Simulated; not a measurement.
# Structure: AgF₂ monolayer

AgF₂ monolayer; a = 10.514 Å and b = 11.763 Å in the plane. The atoms were relaxed with PBE.

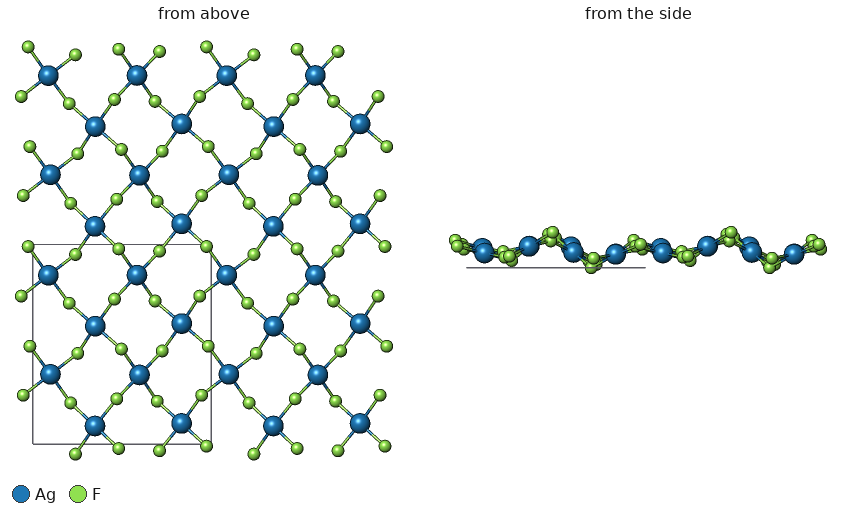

All atoms lie in one plane. Each Ag has four F neighbours, 2.05–2.11 Å away, in a flat square.

Measured cost: 8.5 min on 4 threads of Arm Neoverse V1, shared host (relaxation of atoms, PBE, AgF2, 24 atoms, k-mesh 3×3×1, cutoff 420 eV).
